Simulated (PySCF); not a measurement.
# ZnSi⁻ with other numerical set-ups

The method stays; parts of the set-up, such as the basis or the Hamiltonian, are changed.

The runs use PySCF 2.14.0; method and basis as typed in the scripts.

8 further runs of the same task are left out: 8 that didn't finish.

### Step 1. The system as given

ZnSi⁻: 2 atoms, charge -1, spin multiplicity 2.

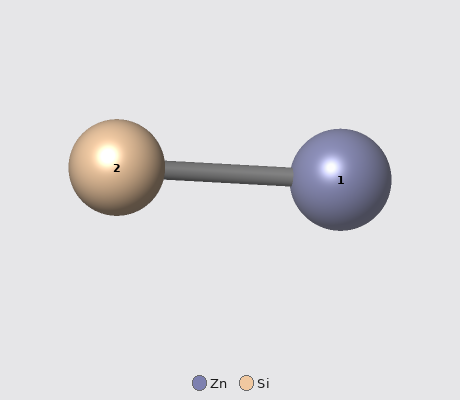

As it starts; zinc blue, silicon light orange; atoms are numbered from 1 in the order of the file.

### Step 2. The base run

input.py

```python
from pyscf import gto, dft

mol = gto.M(
    atom='Zn 0 0 0; Si 0 0 2.405',
    basis='def2-svpd',
    charge=-1,
    spin=1,
    verbose=4,
)
mf = dft.UKS(mol, xc='m06l')
mf.kernel()
mf.analyze()
print('orbital energies (hartree):', [e[max(0, n-3):n+3].round(4) for e, n in zip(mf.mo_energy, mol.nelec)])
```

On the command line:

```
OMP_NUM_THREADS=1 python input.py
```

Standard output:

```text
PySCF version 2.14.0

[INPUT] verbose = 4
[INPUT] num. atoms = 2
[INPUT] num. electrons = 45
[INPUT] charge = -1
[INPUT] spin (= nelec alpha-beta = 2S) = 1
[INPUT] symmetry False subgroup None
[INPUT] Mole.unit = angstrom
[INPUT] Symbol           X                Y                Z      unit          X                Y                Z       unit  Magmom
[INPUT]  1 Zn     0.000000000000   0.000000000000   0.000000000000 AA    0.000000000000   0.000000000000   0.000000000000 Bohr   0.0
[INPUT]  2 Si     0.000000000000   0.000000000000   2.405000000000 AA    0.000000000000   0.000000000000   4.544791329579 Bohr   0.0

nuclear repulsion = 92.413483819709
number of shells = 22
number of NR pGTOs = 118
number of NR cGTOs = 58
basis = def2-svpd
ecp = {}

******** <class 'pyscf.dft.uks.UKS'> ********
method = UKS
initial guess = minao
damping factor = 0
level_shift factor = 0
DIIS = <class 'pyscf.scf.diis.CDIIS'>
diis_start_cycle = 1
diis_space = 8
diis_damp = 0
SCF conv_tol = 1e-09
SCF conv_tol_grad = None
SCF max_cycles = 50
direct_scf = True
direct_scf_tol = 1e-13
number electrons alpha = 23  beta = 22
XC library pyscf.dft.libxc version 7.0.0
    S. Lehtola, C. Steigemann, M. J.T. Oliveira, and M. A.L. Marques.,  SoftwareX 7, 1–5 (2018)
XC functionals = m06l
    Y. Zhao and D. G. Truhlar.,  J. Chem. Phys. 125, 194101 (2006)
    Y. Zhao and D. G. Truhlar.,  J. Chem. Phys. 125, 194101 (2006)
    Y. Zhao and D. G. Truhlar.,  Theor. Chem. Acc. 120, 215 (2008)
radial grids:
    Treutler-Ahlrichs [JCP 102, 346 (1995); DOI:10.1063/1.469408] (M4) radial grids

becke partition: Becke, JCP 88, 2547 (1988); DOI:10.1063/1.454033
pruning grids: <function nwchem_prune>
grids dens level: 3
symmetrized grids: False
atomic radii adjust function: <function treutler_atomic_radii_adjust>
small_rho_cutoff = 0
Set gradient conv threshold to 3.16228e-05
tot grids = 39824
init E= -2068.00346357905
[... the frontier-level lines of each cycle are left out ...]

cycle= 1 E= -2068.28316118027  delta_E= -0.28  |g|= 0.336  |ddm|= 1.32

cycle= 2 E= -2067.1778655021  delta_E= 1.11  |g|= 0.933  |ddm|= 2.13
cycle= 3 E= -2068.37979089656  delta_E= -1.2  |g|= 0.111  |ddm|= 1.91
cycle= 4 E= -2068.33988229101  delta_E= 0.0399  |g|= 0.208  |ddm|= 1.34
cycle= 5 E= -2068.39257332832  delta_E= -0.0527  |g|= 0.0865  |ddm|= 0.324
cycle= 6 E= -2068.40401533314  delta_E= -0.0114  |g|= 0.0262  |ddm|= 0.292
cycle= 7 E= -2068.40449282749  delta_E= -0.000477  |g|= 0.00937  |ddm|= 0.0756
cycle= 8 E= -2068.40456308831  delta_E= -7.03e-05  |g|= 0.00275  |ddm|= 0.0418
cycle= 9 E= -2068.40457060896  delta_E= -7.52e-06  |g|= 0.00053  |ddm|= 0.0139
cycle= 10 E= -2068.4045710096  delta_E= -4.01e-07  |g|= 0.000347  |ddm|= 0.00363
cycle= 11 E= -2068.40457116167  delta_E= -1.52e-07  |g|= 4.2e-05  |ddm|= 0.00141
cycle= 12 E= -2068.40457116431  delta_E= -2.63e-09  |g|= 1.19e-05  |ddm|= 0.000376
cycle= 13 E= -2068.40457116456  delta_E= -2.5e-10  |g|= 5.38e-06  |ddm|= 6.79e-05
Extra cycle  E= -2068.4045711644  delta_E= 1.62e-10  |g|= 1.21e-05  |ddm|= 6.37e-05
converged SCF energy = -2068.4045711644  <S^2> = 1.7611185  2S+1 = 2.8362782
**** SCF Summaries ****
Total Energy =                       -2068.404571164397566
Nuclear Repulsion Energy =              92.413483819708972
One-electron Energy =                -3076.439276817718110
Two-electron Energy =                  915.621221833611912
Two-electron Coulomb Energy =         1007.703988030022288
DFT Exchange-Correlation Energy =      -92.082766196410347
**** MO energy ****
                             alpha | beta                alpha | beta
MO #1   energy= -346.454035021631  | -346.454261963483  occ= 1 | 1
MO #2   energy= -65.6042666121276  | -65.6008598579783  occ= 1 | 1
MO #3   energy= -41.9221227019567  | -41.921876509174   occ= 1 | 1
MO #4   energy= -36.8224750110543  | -36.8225870923256  occ= 1 | 1
MO #5   energy= -36.8224750107901  | -36.8222822860937  occ= 1 | 1
MO #6   energy= -36.8223144329448  | -36.8222822858452  occ= 1 | 1
MO #7   energy= -5.03887911572071  | -5.03655851279654  occ= 1 | 1
MO #8   energy= -4.60975299897117  | -4.60959329529299  occ= 1 | 1
MO #9   energy= -3.35210405227794  | -3.34755047300751  occ= 1 | 1
MO #10  energy= -3.35210404106511  | -3.3460575016547   occ= 1 | 1
MO #11  energy= -3.34672722191084  | -3.34605749406618  occ= 1 | 1
MO #12  energy= -2.95814639375187  | -2.95789227753347  occ= 1 | 1
MO #13  energy= -2.95814639355303  | -2.95789227678619  occ= 1 | 1
MO #14  energy= -2.95760095382577  | -2.9578284926867   occ= 1 | 1
MO #15  energy= -0.234933804445911 | -0.225429304019785 occ= 1 | 1
MO #16  energy= -0.209175617372439 | -0.209074854217416 occ= 1 | 1
MO #17  energy= -0.209175616818284 | -0.209074851921288 occ= 1 | 1
MO #18  energy= -0.207548083452577 | -0.207115929122829 occ= 1 | 1
MO #19  energy= -0.207546311486659 | -0.207114092879506 occ= 1 | 1
MO #20  energy= -0.195045384901889 | -0.172091709718912 occ= 1 | 1
MO #21  energy= -0.0424573046219079 | -0.0423808428565531 occ= 1 | 1
MO #22  energy= 0.0217280003731385 | 0.053933121391724  occ= 1 | 1
MO #23  energy= 0.0217280351300146 | 0.0646372498843747 occ= 1 | 0
MO #24  energy= 0.0647804419053966 | 0.0646372943119062 occ= 0 | 0
MO #25  energy= 0.141958352073252  | 0.149873788360461  occ= 0 | 0
MO #26  energy= 0.14195836694513   | 0.149873848446536  occ= 0 | 0
MO #27  energy= 0.184913058907021  | 0.151244134910476  occ= 0 | 0
MO #28  energy= 0.217068097934011  | 0.199172877426492  occ= 0 | 0
MO #29  energy= 0.23940368222574   | 0.229841770962322  occ= 0 | 0
MO #30  energy= 0.258910835927089  | 0.238912229601816  occ= 0 | 0
MO #31  energy= 0.258916502945697  | 0.238916036354647  occ= 0 | 0
MO #32  energy= 0.259646019841766  | 0.261650338238812  occ= 0 | 0
MO #33  energy= 0.259646055572557  | 0.261650342293305  occ= 0 | 0
MO #34  energy= 0.323584307743508  | 0.302696281934576  occ= 0 | 0
MO #35  energy= 0.38357614666466   | 0.356615932387144  occ= 0 | 0
MO #36  energy= 0.383576163689655  | 0.356615942625401  occ= 0 | 0
MO #37  energy= 0.471861104311045  | 0.471107564706982  occ= 0 | 0
MO #38  energy= 0.577010059089422  | 0.576468323693764  occ= 0 | 0
MO #39  energy= 0.629450077233763  | 0.651616894123044  occ= 0 | 0
MO #40  energy= 0.629450150383152  | 0.651616915662378  occ= 0 | 0
MO #41  energy= 0.748171530188115  | 0.75144264792785   occ= 0 | 0
MO #42  energy= 0.748235243074369  | 0.797467874072183  occ= 0 | 0
MO #43  energy= 0.751169489485458  | 0.797467914919405  occ= 0 | 0
MO #44  energy= 0.761676208732048  | 0.825083295846958  occ= 0 | 0
MO #45  energy= 0.761676290511802  | 0.825105876035753  occ= 0 | 0
MO #46  energy= 0.881179924955611  | 0.87810251667754   occ= 0 | 0
MO #47  energy= 1.51454187601742   | 1.51641406537845   occ= 0 | 0
MO #48  energy= 1.51454500100257   | 1.5164168681296    occ= 0 | 0
MO #49  energy= 1.57198564236187   | 1.57101238229462   occ= 0 | 0
MO #50  energy= 1.57198564872145   | 1.57101238981432   occ= 0 | 0
MO #51  energy= 1.75004992120121   | 1.75701729897775   occ= 0 | 0
MO #52  energy= 6.72846186453834   | 6.72869988000247   occ= 0 | 0
MO #53  energy= 6.72846186454104   | 6.72869988000517   occ= 0 | 0
MO #54  energy= 6.72848599290346   | 6.72906928338724   occ= 0 | 0
MO #55  energy= 6.72850575507306   | 6.72908900087599   occ= 0 | 0
MO #56  energy= 6.72901978196913   | 6.72910162071593   occ= 0 | 0
MO #57  energy= 6.72901978227907   | 6.72910162168338   occ= 0 | 0
MO #58  energy= 6.73088131352066   | 6.73071949663681   occ= 0 | 0

To work with the spin densities directly, `use mulliken_meta_spin()` only printing them here.

 ** Mulliken spin pop alpha/beta on meta-lowdin orthogonal AOs **
 ** Mulliken Spin Density (per AO)  **
spin_pop of  0 Zn 1s       -0.00000
spin_pop of  0 Zn 2s       -0.00000
spin_pop of  0 Zn 3s        0.00000
spin_pop of  0 Zn 4s       -0.21419
spin_pop of  0 Zn 5s       -0.04016
spin_pop of  0 Zn 2px       0.00000
spin_pop of  0 Zn 2py       0.00000
spin_pop of  0 Zn 2pz      -0.00000
spin_pop of  0 Zn 3px       0.00000
spin_pop of  0 Zn 3py       0.00000
spin_pop of  0 Zn 3pz      -0.00000
spin_pop of  0 Zn 4px       0.06070
spin_pop of  0 Zn 4py       0.06070
spin_pop of  0 Zn 4pz      -0.15550
spin_pop of  0 Zn 5px       0.00074
spin_pop of  0 Zn 5py       0.00074
spin_pop of  0 Zn 5pz      -0.00411
spin_pop of  0 Zn 3dxy      0.00004
spin_pop of  0 Zn 3dyz      0.00341
spin_pop of  0 Zn 3dz^2    -0.00339
spin_pop of  0 Zn 3dxz      0.00341
spin_pop of  0 Zn 3dx2-y2    0.00004
spin_pop of  0 Zn 4dxy     -0.00000
spin_pop of  0 Zn 4dyz      0.00005
spin_pop of  0 Zn 4dz^2    -0.00113
spin_pop of  0 Zn 4dxz      0.00005
spin_pop of  0 Zn 4dx2-y2   -0.00000
spin_pop of  0 Zn 4f-3      0.00000
spin_pop of  0 Zn 4f-2     -0.00000
spin_pop of  0 Zn 4f-1      0.00000
spin_pop of  0 Zn 4f+0     -0.00000
spin_pop of  0 Zn 4f+1      0.00000
spin_pop of  0 Zn 4f+2     -0.00000
spin_pop of  0 Zn 4f+3      0.00000
spin_pop of  1 Si 1s       -0.00000
spin_pop of  1 Si 2s        0.00000
spin_pop of  1 Si 3s        0.01376
spin_pop of  1 Si 4s       -0.00581
spin_pop of  1 Si 5s       -0.01142
spin_pop of  1 Si 2px       0.00003
spin_pop of  1 Si 2py       0.00003
spin_pop of  1 Si 2pz      -0.00001
spin_pop of  1 Si 3px       0.91534
spin_pop of  1 Si 3py       0.91534
spin_pop of  1 Si 3pz      -0.54694
spin_pop of  1 Si 4px       0.01075
spin_pop of  1 Si 4py       0.01075
spin_pop of  1 Si 4pz      -0.02260
spin_pop of  1 Si 3dxy      0.00001
spin_pop of  1 Si 3dyz      0.00540
spin_pop of  1 Si 3dz^2    -0.00778
spin_pop of  1 Si 3dxz      0.00540
spin_pop of  1 Si 3dx2-y2    0.00001
spin_pop of  1 Si 4dxy     -0.00005
spin_pop of  1 Si 4dyz      0.00357
spin_pop of  1 Si 4dz^2    -0.00073
spin_pop of  1 Si 4dxz      0.00357
spin_pop of  1 Si 4dx2-y2   -0.00005
 ** Mulliken Spin Density (per atom)  **
spin density of  0 Zn =     -0.28860
spin density of  1 Si =      1.28860
 ** Mulliken pop alpha/beta on meta-lowdin orthogonal AOs **
 ** Mulliken pop       alpha | beta **
pop of  0 Zn 1s        1.00000 | 1.00000
pop of  0 Zn 2s        0.99999 | 0.99999
pop of  0 Zn 3s        0.99998 | 0.99998
pop of  0 Zn 4s        0.70109 | 0.91527
pop of  0 Zn 5s        0.00134 | 0.04150
pop of  0 Zn 2px       1.00000 | 1.00000
pop of  0 Zn 2py       1.00000 | 1.00000
pop of  0 Zn 2pz       1.00000 | 1.00000
pop of  0 Zn 3px       1.00000 | 1.00000
pop of  0 Zn 3py       1.00000 | 1.00000
pop of  0 Zn 3pz       0.99999 | 0.99999
pop of  0 Zn 4px       0.06105 | 0.00035
pop of  0 Zn 4py       0.06105 | 0.00035
pop of  0 Zn 4pz       0.00503 | 0.16054
pop of  0 Zn 5px       0.00086 | 0.00012
pop of  0 Zn 5py       0.00086 | 0.00012
pop of  0 Zn 5pz       0.00387 | 0.00798
pop of  0 Zn 3dxy      0.99950 | 0.99946
pop of  0 Zn 3dyz      0.99712 | 0.99371
pop of  0 Zn 3dz^2     0.98821 | 0.99160
pop of  0 Zn 3dxz      0.99712 | 0.99371
pop of  0 Zn 3dx2-y2    0.99950 | 0.99946
pop of  0 Zn 4dxy      0.00000 | 0.00000
pop of  0 Zn 4dyz      0.00006 | 0.00000
pop of  0 Zn 4dz^2     0.00002 | 0.00115
pop of  0 Zn 4dxz      0.00006 | 0.00000
pop of  0 Zn 4dx2-y2    0.00000 | 0.00000
pop of  0 Zn 4f-3      0.00000 | 0.00000
pop of  0 Zn 4f-2      0.00000 | 0.00000
pop of  0 Zn 4f-1      0.00000 | 0.00000
pop of  0 Zn 4f+0      0.00000 | 0.00000
pop of  0 Zn 4f+1      0.00000 | 0.00000
pop of  0 Zn 4f+2      0.00000 | 0.00000
pop of  0 Zn 4f+3      0.00000 | 0.00000
pop of  1 Si 1s        1.00000 | 1.00000
pop of  1 Si 2s        0.99996 | 0.99996
pop of  1 Si 3s        0.98122 | 0.96746
pop of  1 Si 4s        0.00787 | 0.01368
pop of  1 Si 5s        0.00043 | 0.01185
pop of  1 Si 2px       0.99997 | 0.99993
pop of  1 Si 2py       0.99997 | 0.99993
pop of  1 Si 2pz       0.99995 | 0.99995
pop of  1 Si 3px       0.91936 | 0.00402
pop of  1 Si 3py       0.91936 | 0.00402
pop of  1 Si 3pz       0.30886 | 0.85580
pop of  1 Si 4px       0.01088 | 0.00013
pop of  1 Si 4py       0.01088 | 0.00013
pop of  1 Si 4pz       0.00023 | 0.02283
pop of  1 Si 3dxy      0.00025 | 0.00024
pop of  1 Si 3dyz      0.00689 | 0.00149
pop of  1 Si 3dz^2     0.00189 | 0.00968
pop of  1 Si 3dxz      0.00689 | 0.00149
pop of  1 Si 3dx2-y2    0.00025 | 0.00024
pop of  1 Si 4dxy      0.00025 | 0.00029
pop of  1 Si 4dyz      0.00382 | 0.00025
pop of  1 Si 4dz^2     0.00006 | 0.00078
pop of  1 Si 4dxz      0.00382 | 0.00025
pop of  1 Si 4dx2-y2    0.00025 | 0.00029
In total            23.00000 | 22.00000
 ** Mulliken atomic charges   ( Nelec_alpha | Nelec_beta ) **
charge of  0Zn =      0.07797  (    14.81672     15.10532 )
charge of  1Si =     -1.07797  (     8.18328      6.89468 )

WARN: System has nonzero charge -1; the dipole moment is origin-dependent.
Location of origin: [0. 0. 0.]

Dipole moment(X, Y, Z, Debye):  0.00000,  0.00000, -5.58257
orbital energies (hartree): [array([-0.0425,  0.0217,  0.0217,  0.0648,  0.142 ,  0.142 ]), array([-0.1721, -0.0424,  0.0539,  0.0646,  0.0646,  0.1499])]
```

It took 11 s on 1 thread of Arm Neoverse N1, shared host; peak memory 0.23 GiB.

In short: E(SCF) = -2068.404571 Eh, 13 cycles, ⟨S²⟩ = 1.761.

⟨S²⟩ = 1.76 against 0.75 for a pure state: the determinant is spin-contaminated. The bond length is a typed value, not an optimised one. The dipole of an ion depends on the origin.

[end of part 1 of 2]
